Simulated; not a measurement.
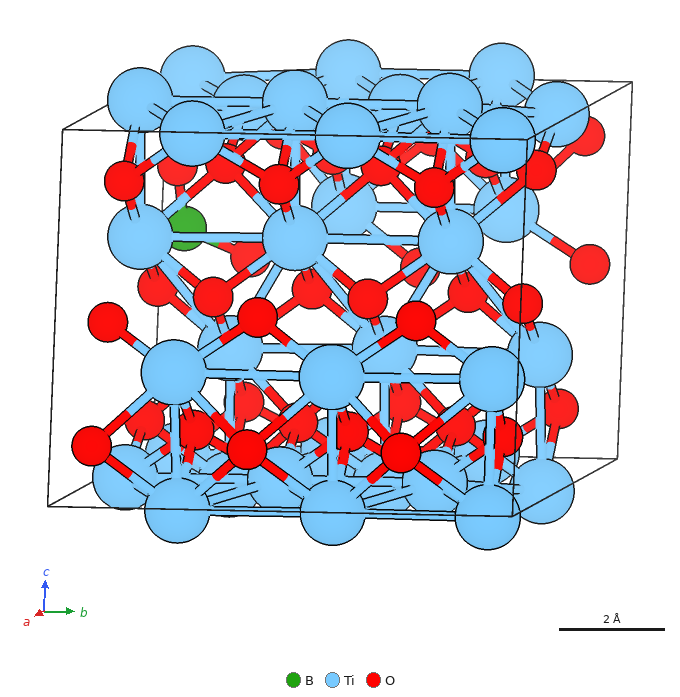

The structure as given in the input (ball-and-stick view of the cell of the calculation, seen slightly off an axis). An atom can appear more than once, as a periodic image.

**Ti₂₃BO₃₆ (charge −1): single-point calculation (part 1 of 3)**

- system: Ti₂₃BO₃₆ (defect cell, 60 atoms in the cell, total charge −1)
- method: DFT PBE, scalar-relativistic, plane waves, PAW, spin-polarised

The structure derives from a Materials Project entry.

Log
```
Engine: dft, aarch64-unknown-linux-gnu
Pseudopotentials: kind: paw
Pseudopotential: B, paw, valence charge 3, recommended cutoff 420 eV (normal), B.paw
Pseudopotential: Ti, paw, valence charge 12, recommended cutoff 420 eV (normal), Ti.paw
Pseudopotential: O, paw, valence charge 6, recommended cutoff 420 eV (normal), O.paw
Functional definition: PBE
  parameter kappa = 0.804
  parameter beta = 0.06672455060314922
  exchange = pbe_x(kappa = kappa, mu = beta*pi^2/3)
  correlation = pbe_c(beta = beta)
Crystal: 60 atoms, lattice volume = 660.284 Å³
Basis set: ecut = 420 eV, 12917 PW (Γ), exchange–correlation on 144×128×100 points (8 copies of the dense FFT grid, shifted against one another)
Bands: 309, of which v1, the nominal top of the filled ones, is band 248 counted from 1 (247 counted from 0)
Symmetry: 1 space group operations
Space group: P1 (ITA 1), of the structure as read, at distance tolerance 8.7e-5 Å
Magnetic group: BNS 1.1 (UNI 1), of the structure as read, at distance tolerance 8.7e-5 Å
k-points: 2
Non-local potential: B, projectors of the file, l = 0: 2, l = 1: 2, l = 2: 1
Non-local potential: Ti, projectors of the file, l = 0: 3, l = 1: 2, l = 2: 3, l = 3: 1
Non-local potential: O, projectors of the file, l = 0: 2, l = 1: 2, l = 2: 1
PAW form: soft (Blöchl's): semilocal exchange-correlation on the pseudo side does not see the compensation charge
PAW one-centre angular grid: B, 110 points (default); XC on 64 Gauss nodes
PAW one-centre angular grid: Ti, 590 points (default); XC on 64 Gauss nodes
PAW one-centre angular grid: O, 110 points (default); XC on 64 Gauss nodes
Initial density: superposition of atomic densities (chi_scale 0.1, normalization cell, long waves kept (reshape's long-wave potential 0.54 eV rms))
Starting moments: Σ|m| = 1.66 μB on 10 of 60 sites
Initial wavefunctions: pseudopotential atomic-orbital guess
Functional: x = pbe(κ = 0.804, μ = 0.2195149727645171), c = pbe(β = 0.06672455060314922)
SCF iter   1: F=—  HF=-78153.755264 eV  |F-HF|=—  |Δ(HF+E_count)|=         —  Δρ=6.29e-2 (↑6.29e-2 ↓6.17e-2)  dr2=2.83e2  dr2_m=6.79e-2  M=0.603 μB ∫|m|=0.977 μB  β_m=0.30  ethr=3.10e-3  ⟨swp⟩=5.2  Hψ=4630  notcnv=0  defer=60
Mixer restart at iter 1: flushing history
preconditioner: auto → Kerker (q_TF=auto, 2.601 Å⁻¹)  [metal: Δε(μ)=0.035 eV  Ē_g=9.098 eV  σ=0.050 eV  W_gap=0.34  n_scr=190 (ndim 8)  ℏωp=25.5 eV  f_vac=0.006  D(μ)=27.40/eV (n_scr^D=220)]
spin=Collinear: Kerker preconditioning applied to the charge; magnetization (m = ρ↑ − ρ↓) channel mixes plain (no charge-response kernel on spin).
SCF iter   2: F=—  HF=-78141.514269 eV  |F-HF|=—  |Δ(HF+E_count)|=         —  Δρ=3.39e-2 (↑3.39e-2 ↓3.33e-2)  dr2=6.84e1  dr2_m=9.53e-2  M=0.178 μB ∫|m|=0.571 μB  β_m=0.30  ethr=3.10e-3  ⟨swp⟩=3.0  Hψ=2394  notcnv=0  defer=208
preconditioner: auto → Resta (q_TF=auto, 2.601 Å⁻¹)  ε∞=7.8  [insulator: Δε(μ)=0.071 eV  Ē_g=9.765 eV  σ=0.050 eV  W_gap=0.65  n_scr=190 (ndim 8)  ℏωp=25.5 eV  f_vac=0.004  D(μ)=15.20/eV (n_scr^D=98)  ε∞_Penn≈7.8]
spin=Collinear: Resta preconditioning applied to the charge; magnetization (m = ρ↑ − ρ↓) channel mixes plain (no charge-response kernel on spin).
SCF iter   3: F=—  HF=-78138.824168 eV  |F-HF|=—  |Δ(HF+E_count)|=    2.69e0  Δρ=2.26e-2 (↑2.16e-2 ↓2.26e-2)  dr2=4.02e1  dr2_m=6.54e-2  M=0.004 μB ∫|m|=0.335 μB  β_m=0.35  ethr=3.10e-3  ⟨swp⟩=4.0  Hψ=2522  notcnv=0  defer=162
SCF iter   4: F=—  HF=-78139.396271 eV  |F-HF|=—  |Δ(HF+E_count)|=   5.72e-1  Δρ=2.00e-2 (↑1.89e-2 ↓2.00e-2)  dr2=2.01e1  dr2_m=3.43e-2  M=0.002 μB ∫|m|=0.257 μB  β_m=0.27  ethr=3.10e-3  ⟨swp⟩=2.0  Hψ=1468  notcnv=0  defer=196
SCF iter   5: F=—  HF=-78140.912488 eV  |F-HF|=—  |Δ(HF+E_count)|=    1.52e0  Δρ=1.01e-2 (↑9.56e-3 ↓1.01e-2)  dr2=5.47e0  dr2_m=7.89e-3  M=0.001 μB ∫|m|=0.186 μB  β_m=0.40  ethr=3.10e-3  ⟨swp⟩=2.0  Hψ=1764  notcnv=0  defer=196
SCF iter   6: F=—  HF=-78141.478115 eV  |F-HF|=—  |Δ(HF+E_count)|=   5.66e-1  Δρ=7.99e-3 (↑7.99e-3 ↓7.95e-3)  dr2=3.55e0  dr2_m=2.50e-4  M=-0.000 μB ∫|m|=0.110 μB  β_m=0.39  ethr=1.10e-3  ⟨swp⟩=3.0  Hψ=2130  notcnv=0  defer=186
SCF iter   7: F=—  HF=-78141.394787 eV  |F-HF|=—  |Δ(HF+E_count)|=   8.33e-2  Δρ=3.79e-3 (↑3.79e-3 ↓3.76e-3)  dr2=5.72e-1  dr2_m=1.50e-4  M=-0.001 μB ∫|m|=0.094 μB  β_m=0.50  ethr=7.16e-4  ⟨swp⟩=2.2  Hψ=1307  notcnv=0  defer=186
SCF iter   8: F=—  HF=-78141.537828 eV  |F-HF|=—  |Δ(HF+E_count)|=   1.43e-1  Δρ=3.79e-3 (↑3.77e-3 ↓3.79e-3)  dr2=7.74e-1  dr2_m=3.88e-5  M=0.000 μB ∫|m|=0.077 μB  β_m=0.42  ethr=1.15e-4  ⟨swp⟩=2.8  Hψ=1916  notcnv=0  defer=186
SCF iter   9: F=—  HF=-78141.500223 eV  |F-HF|=—  |Δ(HF+E_count)|=   3.76e-2  Δρ=1.39e-3 (↑1.39e-3 ↓1.39e-3)  dr2=8.55e-2  dr2_m=4.64e-5  M=-0.000 μB ∫|m|=0.064 μB  β_m=0.48  ethr=1.15e-4  ⟨swp⟩=2.0  Hψ=1334  notcnv=0  defer=186
SCF iter  10: F=—  HF=-78141.528804 eV  |F-HF|=—  |Δ(HF+E_count)|=   2.86e-2  Δρ=1.13e-3 (↑1.12e-3 ↓1.13e-3)  dr2=6.08e-2  dr2_m=2.05e-5  M=-0.000 μB ∫|m|=0.056 μB  β_m=0.46  ethr=1.72e-5  ⟨swp⟩=2.5  Hψ=1914  notcnv=0  defer=186
SCF iter  11: F=—  HF=-78141.541281 eV  |F-HF|=—  |Δ(HF+E_count)|=   1.25e-2  Δρ=6.08e-4 (↑5.98e-4 ↓6.08e-4)  dr2=1.58e-2  dr2_m=8.69e-6  M=0.000 μB ∫|m|=0.050 μB  β_m=0.49  ethr=1.23e-5  ⟨swp⟩=2.0  Hψ=1420  notcnv=0  defer=186
SCF iter  12: F=—  HF=-78141.547479 eV  |F-HF|=—  |Δ(HF+E_count)|=   6.20e-3  Δρ=5.22e-4 (↑5.08e-4 ↓5.22e-4)  dr2=1.28e-2  dr2_m=3.88e-6  M=0.000 μB ∫|m|=0.044 μB  β_m=0.44  ethr=3.18e-6  ⟨swp⟩=2.0  Hψ=1575  notcnv=0  defer=186
SCF iter  13: F=—  HF=-78141.548715 eV  |F-HF|=—  |Δ(HF+E_count)|=   1.24e-3  Δρ=1.97e-4 (↑1.96e-4 ↓1.97e-4)  dr2=1.61e-3  dr2_m=2.57e-6  M=0.000 μB ∫|m|=0.040 μB  β_m=0.54  ethr=2.58e-6  ⟨swp⟩=2.0  Hψ=1276  notcnv=0  defer=186
SCF iter  14: F=—  HF=-78141.549587 eV  |F-HF|=—  |Δ(HF+E_count)|=   8.71e-4  Δρ=2.23e-4 (↑2.21e-4 ↓2.23e-4)  dr2=2.87e-3  dr2_m=1.67e-6  M=0.000 μB ∫|m|=0.035 μB  β_m=0.46  ethr=3.24e-7  ⟨swp⟩=2.0  Hψ=1716  notcnv=0  defer=186
SCF iter  15: F=—  HF=-78141.549638 eV  |F-HF|=—  |Δ(HF+E_count)|=   5.13e-5  Δρ=1.42e-4 (↑1.37e-4 ↓1.42e-4)  dr2=1.17e-3  dr2_m=1.37e-6  M=0.000 μB ∫|m|=0.032 μB  β_m=0.39  ethr=3.24e-7  ⟨swp⟩=2.0  Hψ=1560  notcnv=0  defer=186
SCF iter  16: F=—  HF=-78141.549635 eV  |F-HF|=—  |Δ(HF+E_count)|=   2.72e-6  Δρ=6.41e-5 (↑6.41e-5 ↓5.60e-5)  dr2=1.23e-4  dr2_m=1.20e-6  M=0.000 μB ∫|m|=0.030 μB  β_m=0.48  ethr=2.35e-7  ⟨swp⟩=1.0  Hψ=1236  notcnv=0  defer=186
SCF iter  17: F=—  HF=-78141.549734 eV  |F-HF|=—  |Δ(HF+E_count)|=   9.86e-5  Δρ=4.42e-5 (↑4.42e-5 ↓4.11e-5)  dr2=7.75e-5  dr2_m=9.57e-7  M=0.000 μB ∫|m|=0.027 μB  β_m=0.50  ethr=2.49e-8  ⟨swp⟩=2.0  Hψ=1963  notcnv=0  defer=186
SCF iter  18: F=—  HF=-78141.549640 eV  |F-HF|=—  |Δ(HF+E_count)|=   9.36e-5  Δρ=5.31e-5 (↑5.31e-5 ↓5.08e-5)  dr2=1.40e-4  dr2_m=7.93e-7  M=0.000 μB ∫|m|=0.024 μB  β_m=0.50  ethr=1.56e-8  ⟨swp⟩=2.0  Hψ=1618  notcnv=0  defer=186
SCF iter  19: F=—  HF=-78141.549641 eV  |F-HF|=—  |Δ(HF+E_count)|=   8.15e-7  Δρ=2.24e-5 (↑1.89e-5 ↓2.24e-5)  dr2=1.79e-5  dr2_m=6.68e-7  M=0.000 μB ∫|m|=0.022 μB  β_m=0.50  ethr=1.56e-8  ⟨swp⟩=1.8  Hψ=1369  notcnv=0  defer=186
SCF iter  20: F=—  HF=-78141.549642 eV  |F-HF|=—  |Δ(HF+E_count)|=   1.18e-6  Δρ=1.76e-5 (↑1.76e-5 ↓1.49e-5)  dr2=9.91e-6  dr2_m=5.51e-7  M=0.000 μB ∫|m|=0.020 μB  β_m=0.52  ethr=3.61e-9  ⟨swp⟩=2.0  Hψ=1500  notcnv=0  defer=186
SCF iter  21: F=—  HF=-78141.549643 eV  |F-HF|=—  |Δ(HF+E_count)|=   1.11e-6  Δρ=1.37e-5 (↑1.37e-5 ↓1.36e-5)  dr2=6.61e-6  dr2_m=4.29e-7  M=0.000 μB ∫|m|=0.018 μB  β_m=0.48  ethr=2.00e-9  ⟨swp⟩=2.2  Hψ=1625  notcnv=0  defer=186
SCF iter  22: F=—  HF=-78141.549644 eV  |F-HF|=—  |Δ(HF+E_count)|=   3.68e-7  Δρ=1.27e-5 (↑6.82e-6 ↓1.27e-5)  dr2=2.53e-6  dr2_m=3.39e-7  M=0.000 μB ∫|m|=0.016 μB  β_m=0.51  ethr=1.33e-9  ⟨swp⟩=2.0  Hψ=1278  notcnv=0  defer=186
SCF iter  23: F=—  HF=-78141.549644 eV  |F-HF|=—  |Δ(HF+E_count)|=   3.78e-7  Δρ=9.79e-6 (↑9.79e-6 ↓6.90e-6)  dr2=1.69e-6  dr2_m=2.47e-7  M=0.000 μB ∫|m|=0.014 μB  β_m=0.53  ethr=5.10e-10  ⟨swp⟩=2.0  Hψ=1585  notcnv=0  defer=186
SCF iter  24: F=—  HF=-78141.549644 eV  |F-HF|=—  |Δ(HF+E_count)|=   2.45e-7  Δρ=8.26e-6 (↑8.17e-6 ↓8.26e-6)  dr2=2.16e-6  dr2_m=1.83e-7  M=0.000 μB ∫|m|=0.012 μB  β_m=0.49  ethr=3.40e-10  ⟨swp⟩=2.0  Hψ=1586  notcnv=0  defer=186
SCF iter  25: F=—  HF=-78141.549644 eV  |F-HF|=—  |Δ(HF+E_count)|=   3.16e-8  Δρ=5.96e-6 (↑4.76e-6 ↓5.96e-6)  dr2=4.46e-7  dr2_m=1.30e-7  M=0.000 μB ∫|m|=0.010 μB  β_m=0.56  ethr=3.40e-10  ⟨swp⟩=2.0  Hψ=1282  notcnv=0  defer=186
SCF iter  26: F=—  HF=-78141.549644 eV  |F-HF|=—  |Δ(HF+E_count)|=   1.74e-7  Δρ=5.31e-6 (↑5.31e-6 ↓4.45e-6)  dr2=4.03e-7  dr2_m=9.28e-8  M=0.000 μB ∫|m|=0.009 μB  β_m=0.61  ethr=8.98e-11  ⟨swp⟩=2.0  Hψ=1984  notcnv=0  defer=186
SCF iter  27: F=—  HF=-78141.549645 eV  |F-HF|=—  |Δ(HF+E_count)|=   1.50e-7  Δρ=4.68e-6 (↑4.37e-6 ↓4.68e-6)  dr2=6.02e-7  dr2_m=6.21e-8  M=0.000 μB ∫|m|=0.007 μB  β_m=0.61  ethr=8.12e-11  ⟨swp⟩=2.0  Hψ=2164  notcnv=0  defer=186
SCF iter  28: F=—  HF=-78141.549645 eV  |F-HF|=—  |Δ(HF+E_count)|=   9.17e-8  Δρ=4.61e-6 (↑3.87e-6 ↓4.61e-6)  dr2=4.25e-7  dr2_m=5.86e-8  M=0.000 μB ∫|m|=0.007 μB  β_m=0.62  ethr=8.12e-11  ⟨swp⟩=2.0  Hψ=1612  notcnv=0  defer=186
SCF iter  29: F=—  HF=-78141.549645 eV  |F-HF|=—  |Δ(HF+E_count)|=   6.41e-8  Δρ=4.08e-6 (↑4.08e-6 ↓3.75e-6)  dr2=1.77e-7  dr2_m=6.86e-8  M=0.000 μB ∫|m|=0.008 μB  β_m=0.79  ethr=8.12e-11  ⟨swp⟩=2.0  Hψ=1586  notcnv=0  defer=186
SCF iter  30: F=—  HF=-78141.549645 eV  |F-HF|=—  |Δ(HF+E_count)|=   1.00e-7  Δρ=4.97e-6 (↑4.83e-6 ↓4.97e-6)  dr2=5.07e-7  dr2_m=8.87e-8  M=0.000 μB ∫|m|=0.009 μB  β_m=0.90  ethr=3.58e-11  ⟨swp⟩=2.0  Hψ=2137  notcnv=0  defer=186  recentre
SCF iter  31: F=—  HF=-78141.549645 eV  |F-HF|=—  |Δ(HF+E_count)|=   6.29e-8  Δρ=5.55e-6 (↑4.78e-6 ↓5.55e-6)  dr2=6.52e-7  dr2_m=1.07e-7  M=0.000 μB ∫|m|=0.010 μB  β_m=0.95  ethr=3.58e-11  ⟨swp⟩=2.0  Hψ=2174  notcnv=0  defer=186
SCF iter  32: F=-78141.549645 eV  HF=-78141.549645 eV  |F-HF|=2.94e-8  |Δ(HF+E_count)|=   2.71e-7  Δρ=7.47e-6 (↑7.47e-6 ↓6.85e-6)  dr2=8.47e-8  dr2_m=2.99e-7  M=-0.000 μB ∫|m|=0.016 μB  β_m=0.97  ethr=3.58e-11  ⟨swp⟩=3.0  Hψ=2264  notcnv=0  defer=186
SCF iter  33: F=-78141.549645 eV  HF=-78141.549646 eV  |F-HF|=1.06e-6  |Δ(HF+E_count)|=         —  Δρ=1.36e-5 (↑1.18e-5 ↓1.36e-5)  dr2=1.24e-6  dr2_m=8.30e-7  M=-0.000 μB ∫|m|=0.027 μB  β_m=0.97  ethr=1.71e-11  ⟨swp⟩=4.0  Hψ=2718  notcnv=0  defer=186
Mixer restart at iter 33: flushing history
SCF iter  34: F=—  HF=-78141.549648 eV  |F-HF|=—  |Δ(HF+E_count)|=   2.20e-6  Δρ=2.56e-5 (↑2.56e-5 ↓2.25e-5)  dr2=2.40e-5  dr2_m=9.80e-7  M=-0.000 μB ∫|m|=0.029 μB  β_m=0.80  ethr=1.71e-11  ⟨swp⟩=3.0  Hψ=2792  notcnv=0  defer=186  recentre
SCF iter  35: F=—  HF=-78141.549648 eV  |F-HF|=—  |Δ(HF+E_count)|=   5.58e-7  Δρ=2.15e-5 (↑1.92e-5 ↓2.15e-5)  dr2=1.52e-5  dr2_m=9.82e-7  M=-0.000 μB ∫|m|=0.029 μB  β_m=0.76  ethr=1.71e-11  ⟨swp⟩=4.0  Hψ=3193  notcnv=0  defer=186
SCF iter  36: F=—  HF=-78141.549655 eV  |F-HF|=—  |Δ(HF+E_count)|=   7.22e-6  Δρ=3.83e-5 (↑3.55e-5 ↓3.83e-5)  dr2=5.39e-5  dr2_m=2.13e-6  M=-0.000 μB ∫|m|=0.043 μB  β_m=0.57  ethr=1.71e-11  ⟨swp⟩=4.0  Hψ=3256  notcnv=0  defer=186  recentre
SCF iter  37: F=—  HF=-78141.549651 eV  |F-HF|=—  |Δ(HF+E_count)|=   3.68e-6  Δρ=2.03e-5 (↑2.03e-5 ↓1.91e-5)  dr2=8.23e-7  dr2_m=2.25e-6  M=-0.000 μB ∫|m|=0.044 μB  β_m=0.78  ethr=1.71e-11  ⟨swp⟩=4.0  Hψ=3236  notcnv=0  defer=186
SCF iter  38: F=-78141.549657 eV  HF=-78141.549659 eV  |F-HF|=1.81e-6  |Δ(HF+E_count)|=         —  Δρ=3.05e-5 (↑2.77e-5 ↓3.05e-5)  dr2=2.52e-6  dr2_m=4.89e-6  M=0.000 μB ∫|m|=0.064 μB  β_m=0.78  ethr=1.71e-11  ⟨swp⟩=4.0  Hψ=3211  notcnv=0  defer=186
Mixer restart at iter 38: flushing history
SCF iter  39: F=—  HF=-78141.549664 eV  |F-HF|=—  |Δ(HF+E_count)|=         —  Δρ=4.34e-5 (↑4.34e-5 ↓3.32e-5)  dr2=2.95e-5  dr2_m=6.12e-6  M=0.000 μB ∫|m|=0.072 μB  β_m=0.78  ethr=1.71e-11  ⟨swp⟩=4.0  Hψ=2729  notcnv=0  defer=186
Mixer restart at iter 39: flushing history
SCF iter  40: F=—  HF=-78141.549690 eV  |F-HF|=—  |Δ(HF+E_count)|=   2.57e-5  Δρ=9.69e-5 (↑7.71e-5 ↓9.69e-5)  dr2=3.96e-4  dr2_m=7.52e-6  M=0.000 μB ∫|m|=0.081 μB  β_m=0.54  ethr=1.71e-11  ⟨swp⟩=4.2  Hψ=3473  notcnv=0  defer=186  recentre
SCF iter  41: F=—  HF=-78141.549669 eV  |F-HF|=—  |Δ(HF+E_count)|=   2.12e-5  Δρ=5.06e-5 (↑5.06e-5 ↓3.05e-5)  dr2=3.37e-5  dr2_m=7.46e-6  M=0.000 μB ∫|m|=0.081 μB  β_m=0.77  ethr=1.71e-11  ⟨swp⟩=4.0  Hψ=3272  notcnv=0  defer=186
SCF iter  42: F=-78141.549562 eV  HF=-78141.549679 eV  |F-HF|=1.17e-4  |Δ(HF+E_count)|=   1.03e-5  Δρ=7.23e-5 (↑4.51e-5 ↓7.23e-5)  dr2=1.24e-4  dr2_m=9.73e-6  M=0.000 μB ∫|m|=0.090 μB  β_m=0.49  ethr=1.71e-11  ⟨swp⟩=4.0  Hψ=3301  notcnv=0  defer=180  recentre
SCF iter  43: F=-78141.549672 eV  HF=-78141.549672 eV  |F-HF|=4.67e-8  |Δ(HF+E_count)|=   6.64e-6  Δρ=4.24e-5 (↑3.76e-5 ↓4.24e-5)  dr2=1.41e-6  dr2_m=9.54e-6  M=0.000 μB ∫|m|=0.090 μB  β_m=0.34  ethr=1.71e-11  ⟨swp⟩=4.0  Hψ=3301  notcnv=0  defer=176
SCF iter  44: F=-78141.549684 eV  HF=-78141.549684 eV  |F-HF|=1.41e-7  |Δ(HF+E_count)|=         —  Δρ=5.27e-5 (↑4.20e-5 ↓5.27e-5)  dr2=2.19e-6  dr2_m=1.35e-5  M=0.000 μB ∫|m|=0.107 μB  β_m=0.34  ethr=1.71e-11  ⟨swp⟩=4.0  Hψ=3162  notcnv=0  defer=176
Mixer restart at iter 44: flushing history
SCF iter  45: F=—  HF=-78141.549688 eV  |F-HF|=—  |Δ(HF+E_count)|=         —  Δρ=5.10e-5 (↑4.83e-5 ↓5.10e-5)  dr2=5.67e-7  dr2_m=1.49e-5  M=0.000 μB ∫|m|=0.113 μB  β_m=0.34  ethr=1.71e-11  ⟨swp⟩=3.2  Hψ=2450  notcnv=0  defer=176
Mixer restart at iter 45: flushing history
SCF iter  46: F=—  HF=-78141.549693 eV  |F-HF|=—  |Δ(HF+E_count)|=         —  Δρ=5.39e-5 (↑5.04e-5 ↓5.39e-5)  dr2=4.01e-7  dr2_m=1.64e-5  M=0.000 μB ∫|m|=0.119 μB  β_m=0.34  ethr=1.71e-11  ⟨swp⟩=3.0  Hψ=2230  notcnv=0  defer=176
Mixer restart at iter 46: flushing history
SCF iter  47: F=—  HF=-78141.549698 eV  |F-HF|=—  |Δ(HF+E_count)|=         —  Δρ=5.55e-5 (↑5.55e-5 ↓5.41e-5)  dr2=3.56e-7  dr2_m=1.81e-5  M=0.000 μB ∫|m|=0.125 μB  β_m=0.34  ethr=1.71e-11  ⟨swp⟩=3.0  Hψ=2224  notcnv=0  defer=176
Mixer restart at iter 47: flushing history
SCF iter  48: F=—  HF=-78141.549704 eV  |F-HF|=—  |Δ(HF+E_count)|=         —  Δρ=5.89e-5 (↑5.62e-5 ↓5.89e-5)  dr2=4.96e-7  dr2_m=2.00e-5  M=0.000 μB ∫|m|=0.132 μB  β_m=0.34  ethr=1.71e-11  ⟨swp⟩=3.0  Hψ=2238  notcnv=0  defer=176
Mixer restart at iter 48: flushing history
SCF iter  49: F=—  HF=-78141.549710 eV  |F-HF|=—  |Δ(HF+E_count)|=         —  Δρ=6.20e-5 (↑6.20e-5 ↓5.90e-5)  dr2=6.79e-7  dr2_m=2.21e-5  M=0.000 μB ∫|m|=0.138 μB  β_m=0.34  ethr=1.71e-11  ⟨swp⟩=3.0  Hψ=2270  notcnv=0  defer=176
Mixer restart at iter 49: flushing history
SCF iter  50: F=—  HF=-78141.549717 eV  |F-HF|=—  |Δ(HF+E_count)|=         —  Δρ=6.53e-5 (↑6.18e-5 ↓6.53e-5)  dr2=9.56e-7  dr2_m=2.44e-5  M=0.000 μB ∫|m|=0.146 μB  β_m=0.34  ethr=1.71e-11  ⟨swp⟩=3.0  Hψ=2270  notcnv=0  defer=176
Mixer restart at iter 50: flushing history
SCF iter  51: F=—  HF=-78141.549725 eV  |F-HF|=—  |Δ(HF+E_count)|=         —  Δρ=6.90e-5 (↑6.90e-5 ↓6.46e-5)  dr2=1.38e-6  dr2_m=2.69e-5  M=0.000 μB ∫|m|=0.153 μB  β_m=0.34  ethr=1.71e-11  ⟨swp⟩=3.0  Hψ=2370  notcnv=0  defer=176
Mixer restart at iter 51: flushing history
SCF iter  52: F=—  HF=-78141.549734 eV  |F-HF|=—  |Δ(HF+E_count)|=         —  Δρ=7.27e-5 (↑6.77e-5 ↓7.27e-5)  dr2=1.94e-6  dr2_m=2.97e-5  M=0.000 μB ∫|m|=0.161 μB  β_m=0.34  ethr=1.71e-11  ⟨swp⟩=3.2  Hψ=2472  notcnv=0  defer=176
Mixer restart at iter 52: flushing history
SCF iter  53: F=—  HF=-78141.549743 eV  |F-HF|=—  |Δ(HF+E_count)|=         —  Δρ=7.68e-5 (↑7.68e-5 ↓7.06e-5)  dr2=2.80e-6  dr2_m=3.27e-5  M=0.000 μB ∫|m|=0.170 μB  β_m=0.34  ethr=1.71e-11  ⟨swp⟩=3.5  Hψ=2488  notcnv=0  defer=176
Mixer restart at iter 53: flushing history
SCF iter  54: F=—  HF=-78141.549753 eV  |F-HF|=—  |Δ(HF+E_count)|=         —  Δρ=8.10e-5 (↑7.38e-5 ↓8.10e-5)  dr2=3.98e-6  dr2_m=3.60e-5  M=0.000 μB ∫|m|=0.178 μB  β_m=0.34  ethr=1.71e-11  ⟨swp⟩=3.8  Hψ=2489  notcnv=0  defer=176
Mixer restart at iter 54: flushing history
```

Cost: the run behind this (60 atoms in its input) needed 11 min of wall time on 8 threads of Arm Neoverse N1, with a peak memory of 4.9 GiB. The command was `dft run input.yaml --threads 8 --pin off --max-ram 16384MiB --backend cpu --events-out ev --progress --plain --runs-dir out`. The host was shared, and the program was a development build.
